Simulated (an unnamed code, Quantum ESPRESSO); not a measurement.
# Bilayer H-MoS2: surface electronic structure, part 4 of 6

Wanted: the bands by layer, the work function or ionisation potential, and valence spectra of bilayer H-MoS2.

What experiments report for this system:
- Band energy, valence band maximum at Gamma relative to Fermi level, bilayer: -1.25 eV (ARPES; CVD bilayer flake transferred onto epitaxial graphene on SiC; 300 K; Referenced to the Fermi level, so depends on doping and band alignment with the graphene/SiC substrate). “Large area molybdenum disulphide- epitaxial graphene vertical Van der Waals heterostructures”, 2016, pmc:4894673.
- Band energy, splitting of the two upper valence bands at Gamma (interlayer coupling of S pz): 720 meV (static ARPES, 80 eV photons; epitaxial bilayer on Ag(111); 70 K; Bilayer supported on metallic Ag(111), not freestanding). “Momentum-resolved linear dichroism in bilayer MoS2”, 2019, arxiv:1910.01848.
- Band energy, shift of valence band maximum towards Fermi level from monolayer to bilayer: 0.15 eV (spatially resolved valence-band photoemission (XPEEM); APCVD-grown islands on graphite; 20 K; Difference between two island locations on HOPG, from angle-integrated spectra relative to Fermi level; measurement temperature not shown in the passage). “Inter-Layer Coupling Induced Valence Band Edge Shift in Mono- to Few-Layer MoS2”, 2017, pmc:5233980.

The unnamed code and Quantum ESPRESSO 7.5; DFT, PBEsol, plane-wave PAW, default files, scalar-relativistic (the session's first sound run).

So far, gap on the k-mesh (eV): step 2 (the crystal that the slab is cut from) 0.841.

### 5. Quantum ESPRESSO: self-consistent run

This step: DFT, PBEsol, plane waves, ultrasoft GBRV pseudopotentials, scalar-relativistic (Quantum ESPRESSO 7.5).

The main run's cell is run in Quantum ESPRESSO, with other potentials, to see which digits hang on the program.

scf.in reads:

```
&control
  calculation = 'scf'
  prefix = 'pes'
  outdir = './tmp'
  pseudo_dir = './pp'
  tprnfor = .true.
/
&system
  ibrav = 0
  nat = 6
  ntyp = 2
  ecutwfc = 40.0
  ecutrho = 200.0
  occupations = 'smearing'
  nbnd = 34
  smearing = 'fd'
  degauss = 0.00147
/
&electrons
  conv_thr = 3.6e-08
  mixing_beta = 0.3
  electron_maxstep = 120
  mixing_mode = 'local-TF'
/
ATOMIC_SPECIES
S 32.0600 s_pbesol_v1.4.uspp.F.UPF
Mo 95.9500 mo_pbesol_v1.uspp.F.UPF
CELL_PARAMETERS angstrom
 3.112862662 0.000000000 -0.000000000
 -1.556431331 2.695818144 0.000000000
 -0.000000000 0.000000000 24.292296000
ATOMIC_POSITIONS crystal
S 0.333333333 0.666666667 0.685088443
Mo 0.666666667 0.333333333 0.620703891
S 0.333333333 0.666666667 0.556332152
S 0.666666667 0.333333333 0.443667848
Mo 0.333333333 0.666666667 0.379296109
S 0.666666667 0.333333333 0.314911557
K_POINTS automatic
12 12 1 0 0 0
```

The run is started by

```console
> OMP_NUM_THREADS=1 mpirun -n 4 pw.x -nk 4 -in scf.in > scf.out
```

Log:

```text
Program PWSCF v.7.5 starts

     This program is part of the open-source Quantum ESPRESSO suite
     for quantum simulation of materials; please cite
         "P. Giannozzi et al., J. Phys.:Condens. Matter 21 395502 (2009);
         "P. Giannozzi et al., J. Phys.:Condens. Matter 29 465901 (2017);
         "P. Giannozzi et al., J. Chem. Phys. 152 154105 (2020);
          URL
     in publications or presentations arising from this work. More details at

     Parallel version (MPI & OpenMP), running on       4 processor cores
     Number of MPI processes:                 4
     Threads/MPI process:                     1

     MPI processes distributed on     1 nodes
     26739 MiB available memory on the printing compute node when the environment starts

     Current dimensions of program PWSCF are:
     Max number of different atomic species (ntypx) = 10
     Max number of k-points (npk) =  40000
     Max angular momentum in pseudopotentials (lmaxx) =  4
     Message from routine setup:
     using ibrav=0 with symmetry is DISCOURAGED, use correct ibrav instead

     K-points division:     npool     =       4
     Subspace diagonalization in iterative solution of the eigenvalue problem:
     a serial algorithm will be used

     G-vector sticks info
     --------------------
     sticks:   dense  smooth     PW     G-vecs:    dense   smooth      PW
     Sum         475     379    121                65649    47015    8191

     Using Slab Decomposition

     bravais-lattice index     =            0
     lattice parameter (alat)  =       5.8825  a.u.
     unit-cell volume          =    1375.6746 (a.u.)^3
     number of atoms/cell      =            6
     number of atomic types    =            2
     number of electrons       =        52.00
     number of Kohn-Sham states=           34
     kinetic-energy cutoff     =      40.0000  Ry
     charge density cutoff     =     200.0000  Ry
     scf convergence threshold =      3.6E-08
     mixing beta               =       0.3000
     number of iterations used =            8  local-TF  mixing
     Exchange-correlation= SLA  PW   PSX  PSC
                           (   1   4  10   8   0   0   0)

     celldm(1)=   5.882458  celldm(2)=   0.000000  celldm(3)=   0.000000
     celldm(4)=   0.000000  celldm(5)=   0.000000  celldm(6)=   0.000000

     crystal axes: (cart. coord. in units of alat)
               a(1) = (   1.000000   0.000000  -0.000000 )
               a(2) = (  -0.500000   0.866025   0.000000 )
               a(3) = (  -0.000000   0.000000   7.803844 )

     reciprocal axes: (cart. coord. in units 2 pi/alat)
               b(1) = (  1.000000  0.577350  0.000000 )
               b(2) = ( -0.000000  1.154701 -0.000000 )
               b(3) = (  0.000000  0.000000  0.128142 )

     PseudoPot. # 1 for S  read from file:
     ./pp/s_pbesol_v1.4.uspp.F.UPF
     Pseudo is Ultrasoft + core correction, Zval =  6.0
     Generated by new atomic code, or converted to UPF format
     Using radial grid of  907 points,  6 beta functions with:
                l(1) =   0
                l(2) =   0
                l(3) =   1
                l(4) =   1
                l(5) =   2
                l(6) =   2
     Q(r) pseudized with  8 coefficients,  rinner =    1.300   1.300   1.300
                                                       1.300   1.300

     PseudoPot. # 2 for Mo read from file:
     ./pp/mo_pbesol_v1.uspp.F.UPF
     Pseudo is Ultrasoft + core correction, Zval = 14.0
     Generated by new atomic code, or converted to UPF format
     Using radial grid of  889 points,  6 beta functions with:
                l(1) =   0
                l(2) =   0
                l(3) =   1
                l(4) =   1
                l(5) =   2
                l(6) =   2
     Q(r) pseudized with  6 coefficients,  rinner =    1.000   1.000   1.000
                                                       1.000   1.000

     atomic species   valence    mass     pseudopotential
     S                 6.00    32.06000     S ( 1.00)
     Mo               14.00    95.95000     Mo( 1.00)

     12 Sym. Ops., with inversion, found

   Cartesian axes

     site n.     atom                  positions (alat units)
         1        S      tau(   1) = (  -0.0000000   0.5773503   5.3463236  )
         2        Mo     tau(   2) = (   0.5000000   0.2886751   4.8438766  )
         3        S      tau(   3) = (  -0.0000000   0.5773503   4.3415296  )
         4        S      tau(   4) = (   0.5000000   0.2886751   3.4623149  )
         5        Mo     tau(   5) = (  -0.0000000   0.5773503   2.9599678  )
         6        S      tau(   6) = (   0.5000000   0.2886751   2.4575208  )

     number of k points=    19  Fermi-Dirac smearing, width (Ry)=  0.0015
                       cart. coord. in units 2pi/alat
        k(    1) = (   0.0000000   0.0000000   0.0000000), wk =   0.0138889
        k(    2) = (   0.0000000   0.0962250   0.0000000), wk =   0.0833333
        k(    3) = (   0.0000000   0.1924501   0.0000000), wk =   0.0833333
        k(    4) = (   0.0000000   0.2886751   0.0000000), wk =   0.0833333
        k(    5) = (   0.0000000   0.3849002   0.0000000), wk =   0.0833333
        k(    6) = (   0.0000000   0.4811252   0.0000000), wk =   0.0833333
        k(    7) = (   0.0000000  -0.5773503   0.0000000), wk =   0.0416667
        k(    8) = (   0.0833333   0.1443376   0.0000000), wk =   0.0833333
        k(    9) = (   0.0833333   0.2405626   0.0000000), wk =   0.1666667
        k(   10) = (   0.0833333   0.3367877   0.0000000), wk =   0.1666667
        k(   11) = (   0.0833333   0.4330127   0.0000000), wk =   0.1666667
        k(   12) = (   0.0833333   0.5292377   0.0000000), wk =   0.1666667
        k(   13) = (   0.1666667   0.2886751   0.0000000), wk =   0.0833333
        k(   14) = (   0.1666667   0.3849002   0.0000000), wk =   0.1666667
        k(   15) = (   0.1666667   0.4811252   0.0000000), wk =   0.1666667
        k(   16) = (   0.1666667   0.5773503   0.0000000), wk =   0.0833333
        k(   17) = (   0.2500000   0.4330127   0.0000000), wk =   0.0833333
        k(   18) = (   0.2500000   0.5292377   0.0000000), wk =   0.1666667
        k(   19) = (   0.3333333   0.5773503   0.0000000), wk =   0.0277778

     Dense  grid:    65649 G-vectors     FFT dimensions: (  27,  27, 216)

     Smooth grid:    47015 G-vectors     FFT dimensions: (  24,  24, 192)

     Initial potential from superposition of free atoms

     starting charge      51.9979, renormalised to      52.0000

[...]
total energy              =    -375.14600716 Ry
     estimated scf accuracy    <       0.00036047 Ry

     iteration # 10     ecut=    40.00 Ry     beta= 0.30
     Davidson diagonalization with overlap
     ethr =  6.93E-07,  avg # of iterations =  2.7

     negative rho (up, down):  3.113E-03 0.000E+00

     total energy              =    -375.14577639 Ry
     estimated scf accuracy    <       0.00097388 Ry

     iteration # 11     ecut=    40.00 Ry     beta= 0.30
     Davidson diagonalization with overlap
     ethr =  6.93E-07,  avg # of iterations =  2.0

     negative rho (up, down):  3.040E-03 0.000E+00

     total energy              =    -375.14580506 Ry
     estimated scf accuracy    <       0.00018309 Ry

     iteration # 12     ecut=    40.00 Ry     beta= 0.30
     Davidson diagonalization with overlap
     ethr =  3.52E-07,  avg # of iterations =  2.0

     negative rho (up, down):  3.070E-03 0.000E+00

     total energy              =    -375.14580352 Ry
     estimated scf accuracy    <       0.00003254 Ry

     iteration # 13     ecut=    40.00 Ry     beta= 0.30
     Davidson diagonalization with overlap
     ethr =  6.26E-08,  avg # of iterations =  3.6

     negative rho (up, down):  3.106E-03 0.000E+00

     total energy              =    -375.14581475 Ry
     estimated scf accuracy    <       0.00000941 Ry

     iteration # 14     ecut=    40.00 Ry     beta= 0.30
     Davidson diagonalization with overlap
     ethr =  1.81E-08,  avg # of iterations =  2.0

     negative rho (up, down):  3.100E-03 0.000E+00

     total energy              =    -375.14581739 Ry
     estimated scf accuracy    <       0.00000223 Ry

     iteration # 15     ecut=    40.00 Ry     beta= 0.30
     Davidson diagonalization with overlap
     ethr =  4.29E-09,  avg # of iterations =  1.1

     negative rho (up, down):  3.096E-03 0.000E+00

     total energy              =    -375.14581738 Ry
     estimated scf accuracy    <       0.00000037 Ry

     iteration # 16     ecut=    40.00 Ry     beta= 0.30
     Davidson diagonalization with overlap
     ethr =  7.17E-10,  avg # of iterations =  4.0

     negative rho (up, down):  3.100E-03 0.000E+00

     End of self-consistent calculation

          k = 0.0000 0.0000 0.0000 (  5811 PWs)   bands (ev):

   -58.1523 -58.1522 -32.3737 -32.3736 -32.0748 -32.0748 -32.0748 -32.0748
   -11.9609 -11.6927 -10.6300 -10.2439  -3.7795  -2.9988  -0.0852  -0.0558
    -0.0558  -0.0435  -0.0435   1.1037   1.1037   1.1487   1.1487   1.2687
     2.1762   3.1832   5.4604   5.4604   5.5022   5.5022   5.6868   5.6868
     5.8339   5.8339

          k = 0.0000 0.0962 0.0000 (  5835 PWs)   bands (ev):

   -58.1489 -58.1489 -32.3672 -32.3671 -32.1075 -32.1075 -32.0822 -32.0822
   -11.8473 -11.5797 -10.5756 -10.2015  -3.6553  -2.8752  -0.3454  -0.3050
    -0.2832   0.0597   0.0775   0.5227   0.9223   0.9714   1.2486   1.6386
     2.1741   2.9957   5.3486   5.3650   5.4529   5.4916   5.5117   5.6753
     5.6938   5.7506

          k = 0.0000 0.1925 0.0000 (  5812 PWs)   bands (ev):

   -58.1396 -58.1396 -32.3494 -32.3492 -32.1960 -32.1960 -32.1022 -32.1022
   -11.5225 -11.2583 -10.4202 -10.0817  -3.3390  -2.5781  -0.9370  -0.8522
    -0.7927  -0.2083   0.3733   0.4139   0.5071   0.5572   1.2461   1.6877
     2.0601   2.4095   4.8542   5.0990   5.2104   5.2482   5.4247   5.5496
     6.0703   6.1868

          k = 0.0000 0.2887 0.0000 (  5862 PWs)   bands (ev):

   -58.1269 -58.1269 -32.3249 -32.3248 -32.3151 -32.3150 -32.1294 -32.1294
   -11.0355 -10.7829 -10.1879  -9.9078  -3.0536  -2.4466  -1.6047  -1.3405
    -1.2474  -0.8974   0.0255   0.0938   0.8285   0.8885   0.9626   1.3731
     1.6747   1.7803   4.5795   4.9428   5.0365   5.1436   5.5112   5.9940
     6.4571   6.6637

          k = 0.0000 0.3849 0.0000 (  5882 PWs)   bands (ev):

[...]
6.7110   7.0060

          k = 0.0000 0.4811 0.0000 (  5872 PWs)   bands (ev):

[...]
6.8309   7.1892

          k = 0.0000-0.5774 0.0000 (  5880 PWs)   bands (ev):

[...]
6.8628   7.2439

          k = 0.0833 0.1443 0.0000 (  5834 PWs)   bands (ev):

[...]
6.0172   6.0957

          k = 0.0833 0.2406 0.0000 (  5838 PWs)   bands (ev):

[...]
6.4542   6.6472

          k = 0.0833 0.3368 0.0000 (  5873 PWs)   bands (ev):

[...]
6.7446   7.0779

          k = 0.0833 0.4330 0.0000 (  5876 PWs)   bands (ev):

[...]
6.7777   7.2476

          k = 0.0833 0.5292 0.0000 (  5897 PWs)   bands (ev):

[...]
6.8446   7.1259

          k = 0.1667 0.2887 0.0000 (  5880 PWs)   bands (ev):

[...]
6.8188   7.1746

          k = 0.1667 0.3849 0.0000 (  5900 PWs)   bands (ev):

[...]
6.9679   7.4669

          k = 0.1667 0.4811 0.0000 (  5903 PWs)   bands (ev):

[...]
6.9724   7.5004

          k = 0.1667 0.5774 0.0000 (  5900 PWs)   bands (ev):

[...]
6.9831   7.4479

          k = 0.2500 0.4330 0.0000 (  5890 PWs)   bands (ev):

[...]
7.1968   7.6839

          k = 0.2500 0.5292 0.0000 (  5919 PWs)   bands (ev):

   -58.0966 -58.0966 -32.4660 -32.4660 -32.3214 -32.3214 -32.2668 -32.2668
    -9.5503  -9.4305  -9.4264  -9.4190  -3.0994  -2.9539  -2.8097  -2.6655
    -1.6308  -1.3313  -1.0754  -0.8385  -0.5876  -0.3493   0.3444   0.7057
     2.2647   2.4124   4.6367   4.7364   5.2605   5.9461   5.9946   6.1668
     7.4247   7.7543

          k = 0.3333 0.5774 0.0000 (  5910 PWs)   bands (ev):

   -58.0949 -58.0949 -32.4303 -32.4303 -32.3769 -32.3769 -32.2635 -32.2635
    -9.4182  -9.4182  -9.3528  -9.3528  -3.2504  -3.0958  -2.3709  -2.3709
    -1.8619  -1.6334  -1.1870  -1.1870  -0.4831  -0.4831   0.4019   0.4019
     2.4554   2.6074   4.4604   4.4604   5.1121   5.9036   6.2729   6.2729
     7.7507   7.7507

     the Fermi energy is     3.6806 ev

!    total energy              =    -375.14581750 Ry
     estimated scf accuracy    <       0.00000001 Ry
     smearing contrib. (-TS)   =      -0.00000000 Ry
     internal energy E=F+TS    =    -375.14581750 Ry

     The total energy is F=E-TS. E is the sum of the following terms:
     one-electron contribution =   -2755.03856549 Ry
     hartree contribution      =    1385.02171233 Ry
     xc contribution           =     -72.16192203 Ry
     ewald contribution        =    1067.03295769 Ry

     convergence has been achieved in  16 iterations

     negative rho (up, down):  3.100E-03 0.000E+00

     Forces acting on atoms (cartesian axes, Ry/au):

     atom    1 type  1   force =     0.00000000   -0.00000000    0.00211836
     atom    2 type  2   force =     0.00000000    0.00000000    0.00382483
     atom    3 type  1   force =     0.00000000    0.00000000    0.00229186
     atom    4 type  1   force =     0.00000000    0.00000000   -0.00229186
     atom    5 type  2   force =     0.00000000    0.00000000   -0.00382483
     atom    6 type  1   force =     0.00000000   -0.00000000   -0.00211836

     Total force =     0.006981     Total SCF correction =     0.000149

     XML data file, charge density, pseudopotentials, collected wavefunctions

     Called by init_run:

     Called by electrons:

     Called by c_bands:

     Called by *egterg:

     Called by h_psi:

     General routines

     Parallel routines

=------------------------------------------------------------------------------=
   JOB DONE.
=------------------------------------------------------------------------------=
```

Numbers from this step:

```yaml
free_energy: -5104.1189 eV
fermi_energy: 3.681 eV
gap_on_the_k_mesh: 1.022 eV
```

### 6. Quantum ESPRESSO: planar potential

pp.x writes the bare plus Hartree potential and average.x takes its planar mean, whose flat part in the vacuum is the vacuum level.

pp.in reads:

```
&inputpp
  prefix = 'pes'
  outdir = './tmp'
  filplot = 'v.dat'
  plot_num = 11
/
```

average.in reads:

```
1
v.dat
1.0
400
3
3.779
```

The run is started by

```console
> OMP_NUM_THREADS=1 pp.x -in pp.in > pp.out
> OMP_NUM_THREADS=1 average.x < average.in > average.out
```

Log:

```text
[banner, memory and clock lines left out]
Program POST-PROC v.7.5 starts

          URL

     ./tmp/pes.save/

     IMPORTANT: XC functional enforced from input :
     Exchange-correlation= PBESOL
                           (   1   4  10   8   0   0   0)
     Any further DFT definition will be discarded
     Please, verify this is what you really want

     G-vector sticks info

     negative rho (up, down):  3.100E-03 0.000E+00

     Calling punch_plot, plot_num =  11
     Writing data to file  v.dat
     Message from routine chdens:
     namelist plot not found or invalid, exiting
```

Numbers from this step:

```
ionisation potential, upper face                                    : 5.308 eV
upper vacuum level less the lowest empty level (Kohn–Sham affinity) : 4.286 eV
ionisation potential, lower face                                    : 5.308 eV
```

The planar mean, electrostatic potential oscillates, so the rows of the table below give means over windows of 1.91 Å about each position, cut where the curve ends. Its maxima inside the range that stand out by 2 % of the span (Å: eV): 8.3: -6.55, 10.1: -6.58, 12.1: 3.96, 14.2: -6.58, 16.0: -6.55. Its minima: 7.7: -14.8, 9.2: -28.8, 10.7: -14.8, 13.5: -14.8, 15.1: -28.8, 16.6: -14.8.

From the valence-band maximum. Table of planar mean, electrostatic potential by z; means over each step:

```csv
z (Å),"planar mean, electrostatic potential (eV)"
0.95,5.31
2.86,5.31
4.77,5.29
6.68,-0.666
8.59,-16.6
10.50,-10.5
12.41,-0.297
14.32,-15.9
16.23,-12.0
18.14,3.75
20.05,5.30
21.96,5.31
23.87,5.31
```

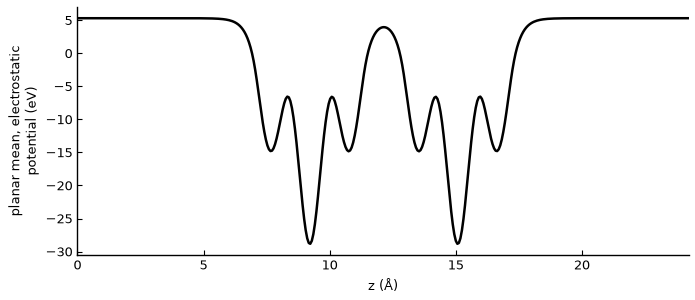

Planar mean, electrostatic potential against z.

(Continued in part 5 of 6.)

[Logs are printed without paths, hosts, clocks, repeated set-up lines and the standing remarks that a program may print on its own settings, such as how far it seeks lower states.]

[Hosts, paths, dates, database ids (printed as entryN), source tags and the programs' standing remarks are cut or masked in the printed files.]

[Maps of the electrostatic potential energy from the unnamed code leave out the sawtooth potential of an applied field or a dipole correction, so their vacuum need not be flat; work functions include it.]
